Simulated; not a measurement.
# TaC+ (septet): one geometry, many settings

What do other methods and options give for TaC+ (septet) at this geometry, and how long do they take?

Method: the settings change from run to run; program: unnamed code, Gaussian basis.

21 further runs of the same task are left out: 5 for a known fault of the program, 9 that didn't finish, 7 set aside as unsound or not needed.

## (1) What is computed

The geometry is a PBE0/def2-TZVP stationary point (not a proven minimum) of the parent state, kept for this charge and spin. No spin-orbit coupling is included. Elements past krypton take def2 core potentials.

2 atoms, charge 1, spin multiplicity 7.

Atoms are counted from 1 here; the program's logs count them from 0.

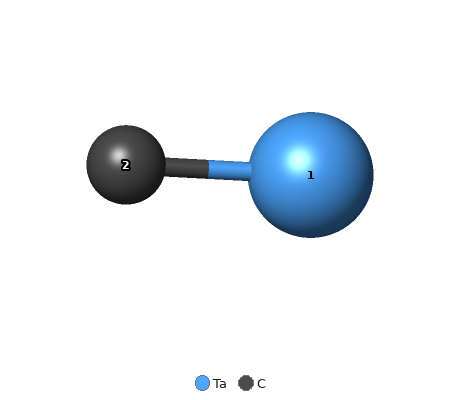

The structure; tantalum blue, carbon dark grey; atoms are numbered from 1 in the order of the file.

## (2) NEVPT2(6,9)/def2-SVP

Contents of in.yaml:

```yaml
crystal:
  periodic: [false, false, false]
  atoms:
    - {symbol: Ta, position_ang: [0.000000, 0.000000, 0.000000]}
    - {symbol: C, position_ang: [0.000000, 0.000000, 1.983800]}
basis:
  gaussian: {orbitals: def2-SVP}
total_charge: 1
magnetization: {spin_polarized: false, initial_magnetization: 6}
correlation: {method: sc_nevpt2, electrons: outside_noble_gas, active_space: {window: {electrons: 6, orbitals: 9}}}
output: {forces: true}
```

The run is started by

```sh
> dft run in.yaml --threads 1 --pin off --events-out ev --progress --plain --max-ram 2393MiB
```

Standard output:

```text
Functional definition: HF
  name "HF"
  cite "Fock, Z. Phys. 61, 126 (1930) doi:10.1007/BF01340294"
  parent pbe
  exchange = exact_x
  correlation = 0
461 factors; integrals over basis functions are off by at most 1.0e-3 eV
mean field evaluation 1: about -2550.5110 eV, gradient 1.5e1 eV
mean field evaluation 2: about -2550.5211 eV, gradient 1.5e1 eV
mean field evaluation 4: about -2551.5871 eV, gradient 3.5e0 eV
mean field evaluation 8: about -2551.7241 eV, gradient 2.2e-1 eV
mean field evaluation 16: about -2548.7275 eV, gradient 8.9e0 eV
mean field evaluation 32: about -2549.2559 eV, gradient 1.7e-1 eV
mean field evaluation 64: about -2551.0083 eV, gradient 6.9e-1 eV
mean field evaluation 96: about -2549.1485 eV, gradient 5.7e-1 eV
mean field evaluation 128: about -2550.9174 eV, gradient 5.4e-1 eV
mean field evaluation 160: about -2550.9936 eV, gradient 7.0e-1 eV
mean field evaluation 192: about -2551.6688 eV, gradient 1.3e0 eV
mean field -2551.72493701 eV, -93.7741618140 hartree, gradient 2.8e-6 eV, S^2 12.000000; 16 other end points of the search recorded, 0 dependent functions left out
reference -2551.72493701 eV, -93.7741618140 hartree; 12, 6 occupied and 34, 40 virtual orbitals, 461 factors
state -2552.27633585 eV, -93.7944253474 hartree
state -2552.27633585 eV, -93.7944253474 hartree; corrected -2554.64664576 eV, -93.8815326299 hartree
the calculation of the forces begins
Total energy: -2554.64664576 eV, -93.8815326299 hartree
Atom 0 at     0.000000     0.000000     0.000000 Å, force     0.000000     0.000000    -1.502839 eV/Å
Atom 1 at     0.000000     0.000000     1.983800 Å, force    -0.000000    -0.000000     1.502839 eV/Å
Dipole moment:    -0.000000     0.000000    -0.341589 e Å
```

Run time: 17 s. Hardware: 1 thread of Intel Xeon at 2.50GHz, shared host.

From the report: 24 determinants; active occupations 1.00, 1.00, 1.00, 0.99, 0.98, 0.98, 0.02, 0.02, 0.01.

## (3) MP2 on ROHF/def2-SVP

Changes to in.yaml since step 2:

```diff
@@ -9,3 +9,3 @@
 magnetization: {spin_polarized: false, initial_magnetization: 6}
-correlation: {method: sc_nevpt2, electrons: outside_noble_gas, active_space: {window: {electrons: 6, orbitals: 9}}}
-output: {forces: true}
+correlation: {method: mp2, electrons: outside_noble_gas}
+accuracy: high
```

Same command.

Standard output, cut to the lines that bear on the results:

```text
Functional definition: HF
  name "HF"
  cite "Fock, Z. Phys. 61, 126 (1930) doi:10.1007/BF01340294"
  parent pbe
[...]
916 factors; integrals over basis functions are off by at most 3.2e-9 eV
[...]
mean field -2551.72500631 eV, -93.7741643604 hartree, gradient 8.4e-8 eV, S^2 12.000000; 19 other end points of the search recorded, 0 dependent functions left out
[...]
5 core orbitals not correlated: weight in the atoms' cores, before any rotation towards them, 0.995 or more for the frozen orbitals, at most 0.003 for the correlated occupied ones
reference -2551.72500631 eV, -93.7741643604 hartree; 7, 1 occupied and 34, 40 virtual orbitals, 916 factors
second order -2.80895613 eV of doubles, -0.01901006 eV of singles
Total energy: -2554.55297249 eV, -93.8780902010 hartree
```

Run time: 27 s. Hardware: 1 thread of Intel Xeon at 2.50GHz, shared host.

## (4) BCCD on UHF/def2-SVP

Contents of in.yaml:

```yaml
crystal:
  periodic: [false, false, false]
  atoms:
    - {symbol: Ta, position_ang: [0.000000, 0.000000, 0.000000]}
    - {symbol: C, position_ang: [0.000000, 0.000000, 1.983800]}
basis:
  gaussian: {orbitals: def2-SVP}
total_charge: 1
magnetization: {spin_polarized: true, initial_magnetization: 6}
correlation: {method: bccd, electrons: outside_noble_gas}
```

Same command.

Standard output, cut to the lines that bear on the results:

```text
Functional definition: HF
  name "HF"
  cite "Fock, Z. Phys. 61, 126 (1930) doi:10.1007/BF01340294"
  parent pbe
[...]
461 factors; integrals over basis functions are off by at most 1.0e-3 eV
[...]
mean field -2551.84250614 eV, -93.7784823995 hartree, gradient 1.7e-6 eV, S^2 12.005386; 18 other end points of the search recorded, 0 dependent functions left out
determinant -2551.84250614 eV, -93.7784823995 hartree, with singles and doubles -2555.23688105 eV, -93.9032233768 hartree
determinant -2551.06275112 eV, -93.7498269312 hartree, with singles and doubles -2554.24213780 eV, -93.8666672367 hartree
determinant -2551.04456135 eV, -93.7491584695 hartree, with singles and doubles -2554.23228667 eV, -93.8663052141 hartree
determinant -2550.10012917 eV, -93.7144512270 hartree, with singles and doubles -2553.27792285 eV, -93.8312329907 hartree
determinant -2549.48401686 eV, -93.6918095172 hartree, with singles and doubles -2552.64234310 eV, -93.8078758658 hartree
determinant -2549.42888262 eV, -93.6897833714 hartree, with singles and doubles -2552.30093790 eV, -93.7953294562 hartree
determinant -2549.25344105 eV, -93.6833360127 hartree, with singles and doubles -2552.17295761 eV, -93.7906262671 hartree
determinant -2548.70606187 eV, -93.6632201986 hartree, with singles and doubles -2551.88287226 eV, -93.7799658274 hartree
5 core orbitals not correlated: weight in the atoms' cores, before any rotation towards them, 0.995 or more for the frozen orbitals, at most 0.003 for the correlated occupied ones
reference -2551.84250614 eV, -93.7784823995 hartree; 7, 1 occupied and 34, 40 virtual orbitals, 461 factors
second order -2.79009810 eV of doubles, -0.00000000 eV of singles
cycle   1  -3.37801578 eV  change    1.6e-2 eV  update   1.7e-2
[...]
cycle  11  -3.37831930 eV  change   -6.7e-6 eV  update   5.3e-6
Total energy: -2555.22082543 eV, -93.9026333438 hartree
```

It took 32 s on 1 thread of Intel Xeon at 2.50GHz, shared host.

From the report: ⟨S²⟩ of the determinant 12.005 (pure septet: 12.00); correlation -3.3783 eV; largest double amplitude 0.07.

## (5) CCSD(T)/def2-SVP

Contents of in.yaml:

```yaml
crystal:
  periodic: [false, false, false]
  atoms:
    - {symbol: Ta, position_ang: [0.000000, 0.000000, 0.000000]}
    - {symbol: C, position_ang: [0.000000, 0.000000, 1.983800]}
basis:
  gaussian: {orbitals: def2-SVP}
total_charge: 1
magnetization: {spin_polarized: false, initial_magnetization: 6}
hamiltonian: {xc: {name: PBE}, pseudopotentials: {relativity: none}}
correlation: {method: ccsd_t, electrons: outside_noble_gas}
```

Launched as before.

Standard output, cut to the lines that bear on the results:

```text
Functional definition: PBE
  name "PBE"
  cite "Perdew, Burke & Ernzerhof, Phys. Rev. Lett. 77, 3865 (1996) doi:10.1103/PhysRevLett.77.3865"
  parent pbe
[...]
461 factors; integrals over basis functions are off by at most 1.0e-3 eV
[...]
mean field -2570.55303395 eV, -94.4660816144 hartree, gradient 3.8e-6 eV, S^2 12.000000; 8 other end points of the search recorded, 0 dependent functions left out
[...]
5 core orbitals not correlated: weight in the atoms' cores, before any rotation towards them, 0.993 or more for the frozen orbitals, at most 0.005 for the correlated occupied ones
reference -2551.07593390 eV, -93.7503113896 hartree; 7, 1 occupied and 34, 40 virtual orbitals, 461 factors
second order -3.37286034 eV of doubles, -0.41976781 eV of singles
cycle   1  -3.76041742 eV  change   -2.7e-3 eV  update   9.2e-2
[...]
cycle  12  -3.97704988 eV  change   -2.7e-6 eV  update   4.6e-6
perturbative correction -0.18400972 eV, -0.0067622326 hartree
Total energy: -2555.23699351 eV, -93.9032275096 hartree
```

It took 28 s on 1 thread of Intel Xeon at 2.50GHz, shared host.

From the report: correlation -4.1611 eV; T1 0.030; largest double amplitude 0.07. The orbitals are Kohn-Sham ones, so correlation energy and T1 don't compare with those on Hartree-Fock orbitals.

## (6) CCSDT on UHF/def2-SVP

Contents of in.yaml:

```yaml
crystal:
  periodic: [false, false, false]
  atoms:
    - {symbol: Ta, position_ang: [0.000000, 0.000000, 0.000000]}
    - {symbol: C, position_ang: [0.000000, 0.000000, 1.983800]}
basis:
  gaussian: {orbitals: def2-SVP}
total_charge: 1
magnetization: {spin_polarized: true, initial_magnetization: 6}
correlation: {method: ccsdt, electrons: outside_noble_gas}
```

Same command.

Standard output, cut to the lines that bear on the results:

```text
Functional definition: HF
  name "HF"
  cite "Fock, Z. Phys. 61, 126 (1930) doi:10.1007/BF01340294"
  parent pbe
[...]
838 factors; integrals over basis functions are off by at most 2.2e-7 eV
[...]
mean field -2551.84257516 eV, -93.7784849361 hartree, gradient 1.4e-6 eV, S^2 12.005386; 18 other end points of the search recorded, 0 dependent functions left out
determinant -2551.84257516 eV, -93.7784849361 hartree, with singles and doubles -2555.23694493 eV, -93.9032257243 hartree
determinant -2551.06282228 eV, -93.7498295465 hartree, with singles and doubles -2554.24220411 eV, -93.8666696736 hartree
determinant -2551.04463218 eV, -93.7491610726 hartree, with singles and doubles -2554.23235463 eV, -93.8663077118 hartree
determinant -2550.10019952 eV, -93.7144538125 hartree, with singles and doubles -2553.27799371 eV, -93.8312355948 hartree
determinant -2549.48411576 eV, -93.6918131520 hartree, with singles and doubles -2552.64243876 eV, -93.8078793811 hartree
determinant -2549.42895608 eV, -93.6897860708 hartree, with singles and doubles -2552.30100232 eV, -93.7953318236 hartree
determinant -2549.25351826 eV, -93.6833388499 hartree, with singles and doubles -2552.17304175 eV, -93.7906293592 hartree
determinant -2548.70615112 eV, -93.6632234787 hartree, with singles and doubles -2551.88296074 eV, -93.7799690788 hartree
5 core orbitals not correlated: weight in the atoms' cores, before any rotation towards them, 0.995 or more for the frozen orbitals, at most 0.003 for the correlated occupied ones
reference -2551.84257516 eV, -93.7784849361 hartree; 7, 1 occupied and 34, 40 virtual orbitals, 838 factors
second order -2.79009599 eV of doubles, -0.00000000 eV of singles
cycle   1  -3.13257442 eV  change   -3.4e-1 eV  update   8.6e-2
[...]
cycle  19  -3.57338309 eV  change    5.1e-7 eV  update   6.5e-7
Total energy: -2555.41595825 eV, -93.9098043424 hartree
```

It took 51 s on 1 thread of Intel Xeon at 2.50GHz, shared host.

From the report: ⟨S²⟩ of the determinant 12.005 (pure septet: 12.00); correlation -3.5734 eV; T1 0.037; largest double amplitude 0.08.

## (7) The runs in one table

| level | correlated | functions | energy (eV) | time |
| --- | --- | --- | --- | --- |
| NEVPT2(6,9)/def2-SVP | outside noble gas | 46 | -2554.6466 | 17 s |
| MP2 on ROHF/def2-SVP | outside noble gas | 46 | -2554.5530 | 27 s |
| BCCD on UHF/def2-SVP | outside noble gas | 46 | -2555.2208 | 32 s |
| CCSD(T)/def2-SVP (on PBE orbitals) | outside noble gas | 46 | -2555.2370 | 28 s |
| CCSDT on UHF/def2-SVP | outside noble gas | 46 | -2555.4160 | 51 s |

## (8) What came out

| quantity | value |
| --- | --- |
| runs | 5 |
| quickest | NEVPT2(6,9)/def2-SVP, 17 s |
| slowest | CCSDT on UHF/def2-SVP, 51 s |

Total energies in different bases, with other cores or another treatment of relativity can't be set against each other. CCSDT on UHF/def2-SVP took 3 times as long as NEVPT2(6,9)/def2-SVP; the jobs differ in more than the method.
